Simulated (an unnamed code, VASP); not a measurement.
## CdS (Hawleyite) in two plane-wave programs

Aim: how closely do two programs agree when they are given the same cell, functional and k mesh? The cell comes out of the VASP series on this material, whose earlier steps may have relaxed, scaled or displaced it; both programs get it as it stands.

Program: the unnamed code. Level of theory: plane waves, with VASP 6.6.1 beside it; relaxation of cell and atoms at LDA and zone-centre phonons at LDA. Results are calculated unless marked as measured.

## Step 1: Set-up

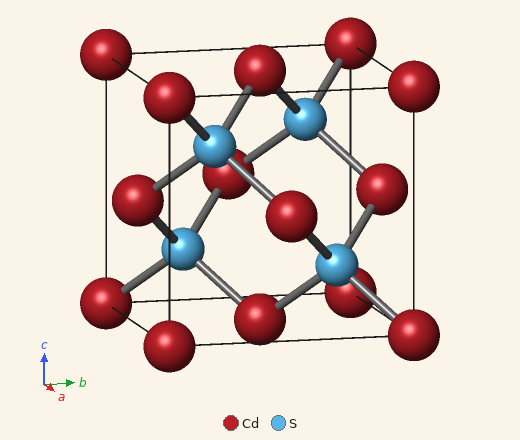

The starting structure, seen slightly off an axis (cadmium red, sulfur blue). This picture shows the conventional cell, with its axes. Bonds to atoms that aren't drawn are left out. Some periodic images of atoms are drawn too.

## Step 2: unnamed code: relaxation of cell and atoms, LDA

The unnamed code runs on its default PAW (the set named soft_2) files.

The relaxed volume is the usual yardstick between codes: its relative difference is about their pressure difference at one cell divided by the bulk modulus.

Input file input.yaml:

```yaml
crystal:
  lattice:
    - [0.0, 2.8860921593, 2.8860921593]
    - [2.8860921593, 0.0, 2.8860921593]
    - [2.8860921593, 2.8860921593, 0.0]
  atoms:
    - { symbol: Cd, position: [0.0, 0.0, 0.0] }
    - { symbol: S, position: [0.75, 0.75, 0.75] }
hamiltonian:
  xc: lda
  pseudopotentials: { kind: paw }
kpoints:
  mp_grid: { grid: [6, 6, 6] }
scf:
  occupations: { method: gaussian, width: 0.03 }
relax:
  f_tol: 0.01
  max_steps: 60
  cell: { stress_tol: 0.05 }
output:
  forces: true
  stress: true
```

Started as:

```console
dft run input.yaml --threads 4 --pin off --max-ram 9216MiB --backend cpu --events-out ev --progress --plain --runs-dir out
```

Numbers of over 12 decimals in the logs are rounded to 6 here.

Log:

```text
Engine: dft, aarch64-unknown-linux-gnu
Pseudopotentials: kind: paw
Pseudopotential: Cd, paw, valence charge 20, recommended cutoff 420 eV (normal), Cd.paw
Pseudopotential: S, paw, valence charge 6, recommended cutoff 420 eV (normal), S.paw
Functional definition: SPW92
  exchange = slater_x
  correlation = pw_c
Crystal: 2 atoms, lattice volume = 48.080 Å³
Basis set: ecut = 420 eV, 941 PW (Γ)
Bands: 17, of which v1, the nominal top of the filled ones, is band 13 counted from 1 (12 counted from 0)
Symmetry: 24 space group operations
Space group: F-43m (ITA 216), of the structure as read, at distance tolerance 3.6e-5 Å
k-points: 16 of 216 (time reversal used)
Non-local potential: Cd, projectors of the file, l = 0: 3, l = 1: 2, l = 2: 2, l = 3: 1
Non-local potential: S, projectors of the file, l = 0: 2, l = 1: 2, l = 2: 2
PAW form: soft (Blöchl's): semilocal exchange-correlation on the pseudo side does not see the compensation charge
PAW frozen core: Cd, regenerated for the run's functional, and the local potential with it (the file was generated under x = pbe(κ = 0.804, μ = 0.219515), c = pbe(β = 0.066725))
PAW frozen core: S, regenerated for the run's functional, and the local potential with it (the file was generated under x = pbe(κ = 0.804, μ = 0.219515), c = pbe(β = 0.066725))
PAW one-centre angular grid: Cd, 590 points (default); XC on 64 Gauss nodes
PAW one-centre angular grid: S, 110 points (default); XC on 64 Gauss nodes
Initial density: superposition of atomic densities (neutral atoms: chi_scale 0, normalization atom), corrected by the library's trained network
Initial wavefunctions: pseudopotential atomic-orbital guess
Functional: x = slater, c = lda
SCF iter   1: F=—  HF=-8988.651505 eV  |F-HF|=—  |Δ(HF+E_count)|=         —  Δρ=8.36e-3  dr2=3.19e-2  ethr=1.77e-3  ⟨swp⟩=5.7  Hψ=1347  notcnv=0
preconditioner: auto → none  [insulator: Δε(μ)=0.833 eV  Ē_g=12.276 eV  σ=0.030 eV  W_gap=1.00  n_scr=14 (ndim 8)  ℏωp=22.7 eV  f_vac=0.124  D(μ)=0.00/eV (n_scr^D=0)  ε∞_Penn≈4.4]
SCF iter   2: F=—  HF=-8988.641658 eV  |F-HF|=—  |Δ(HF+E_count)|=   9.85e-3  Δρ=2.56e-3  dr2=1.32e-3  ethr=1.23e-4  ⟨swp⟩=2.0  Hψ=592  notcnv=0
SCF iter   3: F=—  HF=-8988.641238 eV  |F-HF|=—  |Δ(HF+E_count)|=   4.20e-4  Δρ=1.13e-3  dr2=2.75e-4  ethr=5.07e-6  ⟨swp⟩=2.8  Hψ=473  notcnv=0
SCF iter   4: F=—  HF=-8988.641163 eV  |F-HF|=—  |Δ(HF+E_count)|=   7.54e-5  Δρ=1.87e-4  dr2=1.55e-5  ethr=1.06e-6  ⟨swp⟩=2.0  Hψ=422  notcnv=0
SCF iter   5: F=—  HF=-8988.641149 eV  |F-HF|=—  |Δ(HF+E_count)|=   1.38e-5  Δρ=3.15e-5  dr2=2.34e-7  ethr=5.96e-8  ⟨swp⟩=2.0  Hψ=400  notcnv=0
SCF iter   6: F=-8988.641149 eV  HF=-8988.641149 eV  |F-HF|=1.36e-8  |Δ(HF+E_count)|=   8.33e-8  Δρ=7.83e-6  dr2=1.76e-8  ethr=3.85e-10  ⟨swp⟩=4.0  Hψ=896  notcnv=0
SCF 1 converged in 6 iterations: F = -8988.641149 eV  dr2 = 1.76e-8
  greatest PAW one-centre occupation: 1.000 electrons in one spin orbital (limit 2), on the Cd atom at site 0 (counted from 0), in its partial waves of l = 0
relax step   1: F+E_penalty+E_count = -8988.64114884 eV  Δ(F+E_penalty+E_count) = +0.000e0 eV  max|allowed force component| = 1.434e-16 eV/Å  Δτ_max = 0.0000 Å  P = -0.532 GPa  Ω = 48.080 Å³  (6 SCF iters, dr2 threshold 1.00e-7 eV, accepted)
[...]
relax step   2: F+E_penalty+E_count = -8988.64182537 eV  Δ(F+E_penalty+E_count) = -6.765e-4 eV  max|allowed force component| = 6.939e-17 eV/Å  Δτ_max = 0.0000 Å  P = -0.020 GPa  Ω = 47.712 Å³  energy of the carried Pulay correction = +3.854e-5 eV  (4 SCF iters, dr2 threshold 2.00e-7 eV, accepted)
[...]
relax step   3: F+E_penalty+E_count = -8988.64178492 eV  Δ(F+E_penalty+E_count) = +4.045e-5 eV  max|allowed force component| = 5.146e-17 eV/Å  Δτ_max = 0.0000 Å  P = -0.019 GPa  Ω = 47.712 Å³  stress off target by 1.92e-2 GPa  SCF on the basis re-selected at this cell (its energy is not comparable with the rows above)  (5 SCF iters)
basis re-selected at this cell: Δ(F+E_penalty+E_count) = +4.045e-5 eV, ΔP = +0.001 GPa vs the last step (what re-selecting the basis moved, of the pressure what is left beyond the Pulay correction that the steps carried, after the strain that the cell walked since its last selection, with what the two solves' SCF thresholds leave and, on support functions, any second-order correction that the steps lacked; it is no m [...]
SCF converged after 5 iterations
Free energy (F): -8988.641785 eV
Harris-Foulkes:  -8988.641785 eV  (|F-HF|=0.00e0)
Internal energy: -8988.641785 eV  (E = F + TS)
E sigma→0 (E₀):  -8988.641785 eV
Fermi energy:    7.673169 eV
--- Per-component energies (eV) ---
  E_band       = -501.898751
  E_kinetic    = 612.878080
  E_local      = -3959.318425  (includes V_loc(G=0)·N_el)
  E_nonlocal   = 70.392608
  E_hartree    = 1815.134628
  E_xc         = -271.943113
  E_vxc        = -309.356368  (∫ρ·V_xc dr)
  E_paw        = -4516.216870  (= ΣΔE_a)
  E_vpaw       = -546.763874  (= ΣTr[D̂ρ^β])
  E_aug_tail   = 0.000013  (compensation charges beyond the density's cutoff)
  E_ewald      = -2740.488473
  E_core_change = 0.919766  (= ΣΔE_core)
  E_smearing   = -0.000000  (= −TS)
  E_closure    = 0.000000  (closes the sum)
  Σ components = -8988.641785   (vs F -8988.641785, Δ=0.00e0)
--- Forces (eV/Å), atoms counted from 1 ---
  atom   1  Cd    -0.00000000    -0.00000000     0.00000000
  atom   2  S      0.00000000    -0.00000000    -0.00000000
  max |Σ_I F_I| component: 7.29e-17 eV/Å
--- Stress (GPa, compression-positive) ---
       -0.019166       0.000000       0.000000
       -0.000000      -0.019166      -0.000000
        0.000000      -0.000000      -0.019166
  P = ⅓ Tr σ = -0.0192 GPa (-0.192 kbar)
--- Relaxed structure (2 steps of the walk, 2 accepted, 1 SCFs on fresh bases) ---
  F+E_penalty+E_count = -8988.64178492 eV   max|allowed force component| = 5.146e-17 eV/Å   (the final SCF, on the basis selected at the relaxed cell)
  cell:  # Å, volume = 47.7117 Å³
    - [0, 2.878712, 2.878712]
    - [2.878712, 0, 2.878712]
    - [2.878712, 2.878712, 0]
  atoms:
    - { symbol: Cd, position: [0, 0, 0] }
    - { symbol: S, position: [0.750000, 0.750000, 0.750000] }
```

Run time: 2 s. Hardware: 4 threads of Arm Neoverse N1, shared host; peak memory 0.31 GiB.

## Step 3: VASP: relaxation of cell and atoms, LDA

The same cell, functional (in two slightly different forms), mesh and smearing now go to VASP, with its own data sets and cutoff.

Lines of VASP's logs that name or quote its potential files are left out.

Input file INCAR:

```
SYSTEM = CdS
PREC = Accurate
ENCUT = 500
EDIFF = 1E-07
NELM = 100
ISMEAR = 0
SIGMA = 0.03
LREAL = .FALSE.
ALGO = Normal
GGA = CA
NBANDS = 15
LORBIT = 11
LWAVE = .FALSE.
LCHARG = .FALSE.
KPAR = 4
IBRION = 2
NSW = 50
ISIF = 3
EDIFFG = -0.002
```

Input file POSCAR:

```
CdS
1.0
    0.0000000000      2.8860921593      2.8860921593
    2.8860921593      0.0000000000      2.8860921593
    2.8860921593      2.8860921593      0.0000000000
Cd S
1 1
Direct
    0.0000000000      0.0000000000      0.0000000000
    0.7500000000      0.7500000000      0.7500000000
```

Input file KPOINTS:

```
Automatic mesh
0
Gamma
6 6 6
0 0 0
```

PAW data sets: Cd and S (LDA family, release 64).

Started as:

```console
mpirun -np 4 vasp_std
```

Log:

```text
[banner, memory and clock lines left out]
running    4 mpi-ranks, on    1 nodes
 distrk:  each k-point on    1 cores,    4 groups
 distr:  one band on    1 cores,    1 groups

 POSCAR found type information on POSCAR CdS
 POSCAR found :  2 types and       2 ions
 LDA part: xc-table for (Slater(with rela. corr.)+CA(PZ))
 , standard interpolation
 POSCAR, INCAR and KPOINTS ok, starting setup
 FFT: planning ... GRIDC
 FFT: planning ... GRID_SOFT
 FFT: planning ... GRID
 WAVECAR not read
 entering main loop
       N       E                     dE             d eps       ncg     rms          rms(c)
DAV:   1     0.108831922758E+03    0.10883E+03   -0.88667E+03   496   0.107E+03
DAV:   2    -0.353680156666E+01   -0.11237E+03   -0.10661E+03   550   0.269E+02
DAV:   3    -0.789448339462E+01   -0.43577E+01   -0.43436E+01   620   0.553E+01
DAV:   4    -0.792044292424E+01   -0.25960E-01   -0.25958E-01   571   0.421E+00
DAV:   5    -0.792079014395E+01   -0.34722E-03   -0.34722E-03   627   0.465E-01    0.867E+00
DAV:   6    -0.743635730044E+01    0.48443E+00   -0.81688E-01   705   0.127E+01    0.677E+00
DAV:   7    -0.740988566305E+01    0.26472E-01   -0.17026E-01   620   0.313E+00    0.314E+00
DAV:   8    -0.740489446269E+01    0.49912E-02   -0.18886E-02   494   0.183E+00    0.258E-01
DAV:   9    -0.740443371073E+01    0.46075E-03   -0.23103E-03   641   0.792E-01    0.515E-02
DAV:  10    -0.740441943645E+01    0.14274E-04   -0.19669E-04   543   0.183E-01    0.553E-02
DAV:  11    -0.740443029224E+01   -0.10856E-04   -0.40748E-05   578   0.658E-02    0.165E-02
DAV:  12    -0.740442567117E+01    0.46211E-05   -0.18894E-05   704   0.599E-02    0.634E-03
DAV:  13    -0.740442574787E+01   -0.76692E-07   -0.12847E-06   578   0.933E-03    0.174E-03
DAV:  14    -0.740442575088E+01   -0.30120E-08   -0.27143E-08   352   0.149E-03
   1 F= -.74044258E+01 E0= -.74044258E+01  d E =-.740443E+01
 curvature:   0.00 expect dE= 0.000E+00 dE for cont linesearch  0.000E+00
 trial: gam= 0.00000 g(F)=  0.760E-47 g(S)=  0.154E-06 ort = 0.000E+00 (trialstep = 0.100E+01)
 search vector abs. value=  0.154E-06
 reached required accuracy - stopping structural energy minimisation
```

OUTCAR, selected parts (step 3):

```text
ion  position               nearest neighbor table
   1  0.000  0.000  0.000-   2 2.50   2 2.50   2 2.50   2 2.50
   2  0.750  0.750  0.750-   1 2.50   1 2.50   1 2.50   1 2.50

  LATTYP: Found a face centered cubic cell.
 ALAT       =     5.7721843186

 Subroutine GETGRP returns: Found 24 space group operations
 (whereof 24 operations were pure point group operations)

The static configuration has the point symmetry T_d .

 Found     16 irreducible k-points:

   k-points           NKPTS =     16   k-points in BZ     NKDIM =     16   number of bands    NBANDS=     15

   dimension x,y,z NGX =    30 NGY =   30 NGZ =   30
   dimension x,y,z NGXF=    60 NGYF=   60 NGZF=   60

   ENCUT  =  500.0 eV  36.75 Ry    6.06 a.u.   7.44  7.44  7.44*2*pi/ulx,y,z

   NELECT =      18.0000    total number of electrons

 k-points in reciprocal lattice and weights: Automatic mesh
   0.00000000  0.00000000  0.00000000       0.005
   0.16666667  0.00000000  0.00000000       0.037
   0.33333333  0.00000000  0.00000000       0.037
   0.50000000  0.00000000  0.00000000       0.019
   0.16666667  0.16666667  0.00000000       0.028
   0.33333333  0.16666667  0.00000000       0.111
   0.50000000  0.16666667  0.00000000       0.111
  -0.33333333  0.16666667  0.00000000       0.111
  -0.16666667  0.16666667  0.00000000       0.056
[...]
-0.33333333  0.33333333  0.16666667       0.111
  -0.33333333  0.50000000  0.16666667       0.056

 average (electrostatic) potential at core
       1 -39.9089       2 -89.6318

 E-fermi :   1.5794

 k-point     1 :       0.0000    0.0000    0.0000
  band No.  band energies     occupation
    ...
      5      -5.9659      2.00000
      6      -5.9659      2.00000
      7       1.4111      2.00000
      8       1.4111      2.00000
      9       1.4111      2.00000
     10       2.3693      0.00000
     11       7.7614      0.00000
     12       7.7614      0.00000
     13       7.7614      0.00000
     14      12.6603      0.00000
    ...

 k-point     2 :       0.1667    0.0000    0.0000
  band No.  band energies     occupation
    ...
      5      -5.9672      2.00000
      6      -5.9672      2.00000
      7      -0.2082      2.00000
      8       1.1868      2.00000
      9       1.1868      2.00000
     10       3.5860      0.00000
     11       7.4237      0.00000
     12       8.0966      0.00000
     13       8.0966      0.00000
     14      12.0289      0.00000
    ...

 k-point     3 :       0.3333    0.0000    0.0000
  band No.  band energies     occupation
    ...
      5      -5.9481      2.00000
      6      -5.9481      2.00000
      7      -2.2115      2.00000
      8       0.7819      2.00000
      9       0.7819      2.00000
     10       4.2165      0.00000
     11       7.9911      0.00000
     12       8.3328      0.00000
     13       8.3328      0.00000
     14      12.1864      0.00000
    ...

  Total       -0.0014592     -0.0014592     -0.0014592     -0.0000000     -0.0000000      0.0000000
  in kB       -0.0486256     -0.0486256     -0.0486256     -0.0000000     -0.0000000      0.0000000
  external PRESSURE =      -0.0486256 kB  Pullay stress =       0.0000000 kB

  energy-cutoff  :      500.00
  volume of cell :       48.08
      direct lattice vectors                 reciprocal lattice vectors
     0.000000000  2.886092159  2.886092159    -0.173244641  0.173244641  0.173244641
     2.886092159  0.000000000  2.886092159     0.173244641 -0.173244641  0.173244641
     2.886092159  2.886092159  0.000000000     0.173244641  0.173244641 -0.173244641

 POSITION                                       TOTAL-FORCE (eV/Angst)
 -----------------------------------------------------------------------------------
      0.00000      0.00000      0.00000        -0.000000     -0.000000      0.000000
      4.32914      4.32914      4.32914         0.000000      0.000000     -0.000000
 -----------------------------------------------------------------------------------
    total drift:                                0.000000      0.000000      0.000000

  FREE ENERGIE OF THE ION-ELECTRON SYSTEM (eV)
  ---------------------------------------------------
  free  energy   TOTEN  =        -7.4044257509 eV

  energy  without entropy=       -7.4044257509  energy(sigma->0) =       -7.40442575

 reached required accuracy - stopping structural energy minimisation

 total charge
# of ion       s       p       d       tot
------------------------------------------
    1        0.447   0.354   9.554  10.355
    2        1.322   2.391   0.000   3.713
--------------------------------------------------
tot          1.769   2.744   9.554  14.067

[... 3 further parts left out ...]
```

CONTCAR:

```
CdS
   1.00000000000000
     0.0000000000000000    2.8860921593000000    2.8860921593000000
     2.8860921593000000    0.0000000000000000    2.8860921593000000
     2.8860921593000000    2.8860921593000000    0.0000000000000000
  Cd              S
     1     1
Direct
     0.0000000000000000    0.0000000000000000    0.0000000000000000
     0.7500000000000000    0.7500000000000000    0.7500000000000000
```

## Step 4: Differences

Known differences besides the PAW data sets themselves: the two LDA forms differ slightly; both relaxations stop at a tolerance, which leaves soft axes loose, and VASP keeps its plane-wave basis; the data sets hold 26 valence electrons in the unnamed code (default PAW (the set named soft_2) files) and 18 in VASP; the cutoff is 420 eV in the unnamed code and 500 eV in VASP; the unnamed code makes its cores anew for this functional, VASP keeps those of its LDA data sets; the unnamed code adds a Pulay correction to the stress that steers its cell, VASP none. Total energies have different zeros and are not compared.

Both answers:

```tsv
quantity	unnamed code	VASP	difference
volume (Å³)	47.71	48.08	-0.77 %
edge a after relaxation, in the typed setting (Å)	4.071	4.082	-0.26 %
```

The walks stopped with -0.02 GPa left in the unnamed code and 0.00 GPa in VASP; each walk ends within a tolerance, so the volume difference is uncertain by about these residues over the bulk modulus, most in soft cells.

(Continued in part 2 of 2.)

[Lines on the potential files, build, host, timing and source positions are cut from VASP's logs without a mark.]

[Logs are printed without paths, hosts, clocks, repeated set-up lines and the standing remarks that a program may print on its own settings, such as how far it seeks lower states.]

[Hosts, paths, dates, database ids (printed as entryN), source tags and the programs' standing remarks are cut or masked in the printed files.]
